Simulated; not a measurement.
# Ta4O (P4/mmm): notebook

One crystal, Ta4O, is run at these levels: LDA, r2SCAN, PBE; tasks: band structure.

All numbers are computed with an electronic-structure code; they aren't measurements. Logs are shortened: lines on timing, memory, paths and dates and some standing lists are left out, and cuts for length are marked.

**1. The crystal as given**

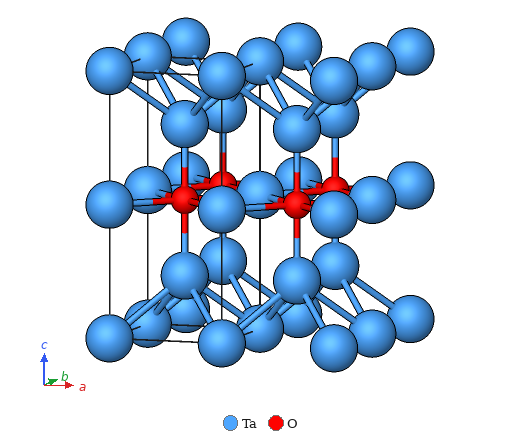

The structure, seen slightly off an axis (tantalum blue, oxygen red).

The cell comes from a database or a generator and needn't be the stable form of this composition.

**2. Band structure, LDA**

input.yaml

```yaml
crystal:
  lattice:
    - [3.257497, 0.0, 0.0]
    - [0.0, 3.257497, 0.0]
    - [0.0, 0.0, 7.409341]
  atoms:
    - { symbol: Ta, position: [0.0, 0.0, 0.0] }
    - { symbol: Ta, position: [0.5, 0.5, 0.216842] }
    - { symbol: Ta, position: [0.5, 0.5, 0.783158] }
    - { symbol: Ta, position: [0.0, 0.0, 0.5] }
    - { symbol: O, position: [0.5, 0.5, 0.5] }
hamiltonian:
  xc: lda
  pseudopotentials: { kind: paw }
kpoints:
  mp_grid: { grid: [8, 8, 4] }
  band_path:
    path:
      - [[0.0, 0.0, 0.0], [0.0, 0.5, 0.0], [0.5, 0.5, 0.0], [0.0, 0.0, 0.0], [0.0, 0.0, 0.5], [0.0, 0.5, 0.5], [0.5, 0.5, 0.5], [0.0, 0.0, 0.5]]
      - [[0.0, 0.5, 0.0], [0.0, 0.5, 0.5]]
      - [[0.5, 0.5, 0.0], [0.5, 0.5, 0.5]]
    npoints: 14
scf:
  occupations: { method: fermi_dirac, width: 0.05 }
  n_extra_bands: 12
output:
  forces: true
  stress: true
  eigenvalues: true
  fatbands: true
```

Potentials or basis: built-in PAW.

The run is started by

```sh
> dft run input.yaml --threads 2 --pin off --max-ram 5632MiB --backend cpu --events-out ev --progress --plain --runs-dir out
```

The program printed:

```text
Warning: RAYON_NUM_THREADS=2 ignored (pool sized by the plan → 2); use --threads N
scf.n_extra_bands = 12 over 29 filled bands (N_el = 58.0): the run solves 41 bands
Engine: dft, aarch64-unknown-linux-gnu
Pseudopotentials: kind: paw
Pseudopotential: Ta, paw, valence charge 13, recommended cutoff 420 eV (normal), Ta.paw
Pseudopotential: O, paw, valence charge 6, recommended cutoff 420 eV (normal), O.paw
Functional definition: SPW92
  exchange = slater_x
  correlation = pw_c
Crystal: 5 atoms, lattice volume = 78.623 Å³
Basis set: ecut = 420 eV, 1569 PW (Γ)
Bands: 41, of which v1, the nominal top of the filled ones, is band 29 counted from 1 (28 counted from 0)
Symmetry: 16 space group operations
Space group: P4/mmm (ITA 123), of the structure as read, at distance tolerance 4.3e-5 Å
k-points: 45 of 256
Non-local potential: Ta, projectors of the file, l = 0: 3, l = 1: 2, l = 2: 2, l = 3: 1
Non-local potential: O, projectors of the file, l = 0: 2, l = 1: 2, l = 2: 1
PAW form: soft (Blöchl's): semilocal exchange-correlation on the pseudo side does not see the compensation charge
PAW frozen core: Ta, regenerated for the run's functional, and the local potential with it (the file was generated under x = pbe(κ = 0.804, μ = 0.2195149727645171), c = pbe(β = 0.06672455060314922))
PAW frozen core: O, regenerated for the run's functional, and the local potential with it (the file was generated under x = pbe(κ = 0.804, μ = 0.2195149727645171), c = pbe(β = 0.06672455060314922))
PAW one-centre angular grid: Ta, 590 points (default); XC on 64 Gauss nodes
PAW one-centre angular grid: O, 110 points (default); XC on 64 Gauss nodes
Initial density: superposition of atomic densities (neutral atoms: chi_scale 0, normalization atom), corrected by the library's trained network
Initial wavefunctions: pseudopotential atomic-orbital guess
Functional: x = slater, c = lda
SCF iter   1: F=—  HF=-39286.374882 eV  |F-HF|=—  |Δ(HF+E_count)|=         —  Δρ=1.71e-2  dr2=6.07e-1  ethr=1.77e-3  ⟨swp⟩=5.5  Hψ=7275  notcnv=0  defer=48
preconditioner: auto → Resta (q_TF=auto, 2.593 Å⁻¹)  ε∞=8.2  [insulator: Δε(μ)=0.143 eV  Ē_g=7.948 eV  σ=0.050 eV  W_gap=0.54  n_scr=26 (ndim 8)  ℏωp=21.3 eV  f_vac=0.000  D(μ)=1.36/eV (n_scr^D=4)  ε∞_Penn≈8.2]
SCF iter   2: F=—  HF=-39286.314180 eV  |F-HF|=—  |Δ(HF+E_count)|=   6.07e-2  Δρ=7.43e-3  dr2=1.31e-1  ethr=1.05e-3  ⟨swp⟩=1.8  Hψ=2318  notcnv=0  defer=80
preconditioner: auto → Kerker (q_TF=auto, 2.593 Å⁻¹)  [metal: Δε(μ)=0.065 eV  Ē_g=6.675 eV  σ=0.050 eV  W_gap=0.31  n_scr=26 (ndim 8)  ℏωp=20.5 eV  f_vac=0.000  D(μ)=1.65/eV (n_scr^D=8)]
SCF iter   3: F=—  HF=-39286.295843 eV  |F-HF|=—  |Δ(HF+E_count)|=   1.83e-2  Δρ=1.60e-3  dr2=2.13e-3  ethr=2.26e-4  ⟨swp⟩=2.0  Hψ=2525  notcnv=0  defer=121
SCF iter   4: F=—  HF=-39286.295179 eV  |F-HF|=—  |Δ(HF+E_count)|=   6.65e-4  Δρ=2.87e-4  dr2=6.04e-5  ethr=3.68e-6  ⟨swp⟩=2.0  Hψ=2491  notcnv=0  defer=129
SCF iter   5: F=—  HF=-39286.295166 eV  |F-HF|=—  |Δ(HF+E_count)|=   1.25e-5  Δρ=4.33e-5  dr2=1.11e-6  ethr=1.04e-7  ⟨swp⟩=2.0  Hψ=2247  notcnv=0  defer=129
SCF iter   6: F=-39286.295166 eV  HF=-39286.295166 eV  |F-HF|=1.70e-8  |Δ(HF+E_count)|=   1.35e-7  Δρ=6.77e-6  dr2=3.81e-8  ethr=1.72e-10  ⟨swp⟩=9.7  Hψ=8013  notcnv=0
SCF 1 converged in 6 iterations: F = -39286.295166 eV  dr2 = 3.81e-8
NSCF: frozen V_eff on 129 k-points
SCF converged after 6 iterations
Free energy (F): -39286.295166 eV
Harris-Foulkes:  -39286.295166 eV  (|F-HF|=1.70e-8)
Internal energy: -39286.277210 eV  (E = F + TS)
E sigma→0 (E₀):  -39286.286188 eV
Entropy (-TS):   -0.017956 eV (-3.591 meV/atom)
Fermi energy:    18.416345 eV
--- Per-component energies (eV) ---
  E_band       = -434.224214
  E_kinetic    = 1639.034018
  E_local      = -2545.600730  (includes V_loc(G=0)·N_el)
  E_nonlocal   = 130.849822
  E_hartree    = 879.405661
  E_xc         = -939.111516
  E_vxc        = -908.609399  (∫ρ·V_xc dr)
  E_paw        = -32742.457985  (= ΣΔE_a)
  E_vpaw       = -508.716816  (= ΣTr[D̂ρ^β])
  E_aug_tail   = 0.003137  (compensation charges beyond the density's cutoff)
  E_ewald      = -5709.532150
  E_core_change = 1.132533  (= ΣΔE_core)
  E_smearing   = -0.017956  (= −TS)
  E_closure    = -0.000000  (closes the sum)
  Σ components = -39286.295166   (vs F -39286.295166, Δ=0.00e0)
--- Forces (eV/Å), atoms counted from 1 ---
  atom   1  Ta    -0.00000000     0.00000000     0.00000000
  atom   2  Ta     0.00000000     0.00000000     0.02214768
  atom   3  Ta     0.00000000     0.00000000    -0.02214768
  atom   4  Ta    -0.00000000    -0.00000000     0.00000000
  atom   5  O      0.00000000     0.00000000     0.00000000
  max |Σ_I F_I| component: 3.16e-30 eV/Å
--- Stress (GPa, compression-positive) ---
      -13.173870       0.000000       0.000000
        0.000000     -13.173870       0.000000
        0.000000       0.000000     -13.623404
  P = ⅓ Tr σ = -13.3237 GPa (-133.237 kbar)
--- Band table (eV; the first three rows and the last of 45) ---
  k-point 0: bands = ["-50.5385", "-49.3087", "-49.2932", "-48.5640", "-17.1146", "-17.1146", "-16.7384", "-16.1379", "-16.0220", "-15.8074", "-15.8074", "-15.6658", "-15.6658", "-15.1278", "-14.8514", "-14.8514", "-3.4865", "10.1293", "11.0563", "11.4588", "11.4588", "14.1251", "14.1700", "14.2959", "15.7649", "16.8696", "17.9195", "17.9195", "18.1703", "18.8215", "19.4289", "19.4289", "19.6372", "19.9463", "20.0733", "20.0733", "20.8045", "21.2687", "22.8983", "23.7706", "23.7706"]
  k-point 1: bands = ["-50.5385", "-49.3089", "-49.2930", "-48.5640", "-17.1145", "-17.1145", "-16.7423", "-16.1303", "-16.0179", "-15.8110", "-15.8110", "-15.6620", "-15.6620", "-15.1370", "-14.8518", "-14.8518", "-3.4775", "9.7989", "11.4607", "11.4607", "11.5466", "13.4848", "14.3004", "14.7102", "15.3086", "17.3854", "17.8884", "17.8884", "18.3708", "18.9121", "19.1925", "19.1925", "19.7091", "19.9710", "20.5267", "20.5740", "20.5740", "21.4953", "22.8837", "23.2650", "23.2650"]
  k-point 2: bands = ["-50.5385", "-49.3091", "-49.2928", "-48.5640", "-17.1143", "-17.1143", "-16.7462", "-16.1232", "-16.0132", "-15.8145", "-15.8145", "-15.6583", "-15.6583", "-15.1463", "-14.8521", "-14.8521", "-3.4685", "9.5774", "11.4629", "11.4629", "12.1815", "12.7764", "14.5973", "14.8089", "14.9747", "17.8306", "17.8555", "17.8555", "18.5067", "19.0674", "19.0681", "19.0681", "19.4405", "20.2003", "20.4700", "21.0783", "21.0783", "21.6976", "22.7010", "22.7010", "22.7456"]
  k-point 44: bands = ["-50.5182", "-49.2803", "-49.2748", "-48.5559", "-17.3514", "-17.3514", "-16.6295", "-16.1383", "-16.1383", "-16.0373", "-15.9569", "-15.8606", "-15.8606", "-15.2275", "-14.9541", "-14.9541", "-3.2296", "10.2855", "10.5290", "10.5290", "14.7309", "15.1608", "15.1608", "15.1634", "15.7178", "16.7263", "16.7263", "18.5081", "18.5081", "19.9552", "20.3501", "20.3501", "21.2053", "21.5158", "22.7417", "22.8775", "22.9054", "22.9753", "22.9873", "23.4750", "23.9775"]
```

Wall time 10 s (2 threads of Arm Neoverse V2, shared host); peak memory 0.44 GiB.

Results:

```yaml
Free_energy: -39286.2952 eV
Pressure: -13.3 GPa
Largest_force: 0.022 eV/Å
Band_gap_on_the_k_mesh: none (metal or under the smearing width)
```

Forces in eV/Å, atoms in the order of the input:
```
Ta   0.000  0.000  0.000
Ta   0.000  0.000  0.022
Ta   0.000  0.000 -0.022
Ta   0.000  0.000  0.000
O    0.000  0.000  0.000
```

Levels at the corners of the path, in eV from the Fermi level:
```csv
point,band 26,band 27,band 28,band 29,band 30,band 31,band 32,band 33
Γ,-1.55,-0.50,-0.50,-0.25,0.41,1.01,1.01,1.22
X,-1.07,-0.94,-0.64,0.19,0.85,0.90,1.40,1.67
M,-1.48,-1.48,-0.63,-0.63,1.54,2.29,2.83,2.83
Γ,-1.55,-0.50,-0.50,-0.25,0.41,1.01,1.01,1.22
Z,-0.59,-0.56,-0.56,0.09,0.65,0.65,0.65,1.02
R,-1.19,-1.03,-0.58,-0.45,0.95,1.32,1.52,1.80
A,-1.69,-1.69,0.09,0.09,1.54,1.93,1.93,2.79
Z,-0.59,-0.56,-0.56,0.09,0.65,0.65,0.65,1.02
X,-1.07,-0.94,-0.64,0.19,0.85,0.90,1.40,1.67
R,-1.19,-1.03,-0.58,-0.45,0.95,1.32,1.52,1.80
M,-1.48,-1.48,-0.63,-0.63,1.54,2.29,2.83,2.83
A,-1.69,-1.69,0.09,0.09,1.54,1.93,1.93,2.79
```

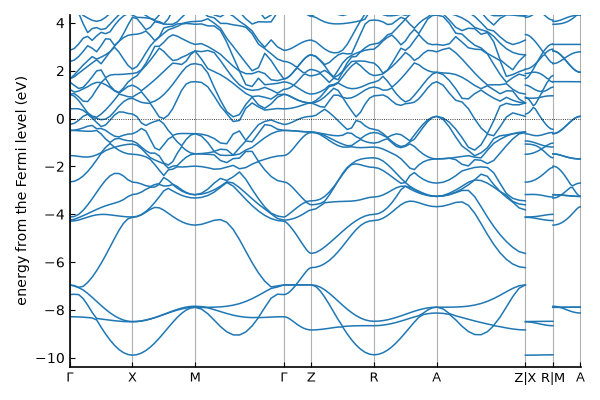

Bands along the path. Deeper bands lie below the picture.

Caveat: spin-orbit coupling is left out, which moves the levels of the heavy elements; the PAW data sets come from PBE, with cores solved anew for the run's functional, which leaves a small shift of forces and pressure.

(Part 1 of 2 ends here.)
